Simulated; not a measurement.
# The band structure of Ag

A slab with the composition Ag, 10.4 Å thick; a = 2.889 Å and b = 4.085 Å in the plane at 135.0°. These bands were taken from a PBE calculation with spin–orbit coupling by the program (a plane-wave cutoff of 420 eV and 18 × 18 × 1 k-points). Zero is the Fermi level.

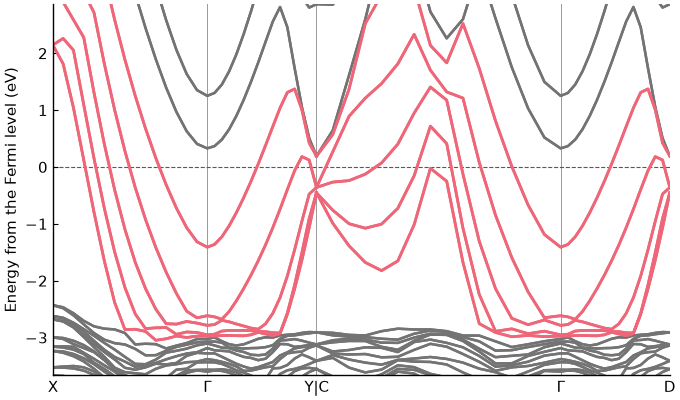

Five bands cross the Fermi level on these lines, each for both spins, so there is no gap. The lowest of them runs from −3.05 eV between Γ and X (about 33 % of the way from Γ) to 2.15 eV at X. Another, higher up, runs from −2.95 eV at Γ to 2.26 eV between X and Γ (about 7 % of the way from X).

Measured cost: 4.6 min on 4 threads of Arm Neoverse V1, shared host (SCF and bands, PBE, spin-orbit, Ag, 6 atoms, k-mesh 18×18×1, cutoff 420 eV).
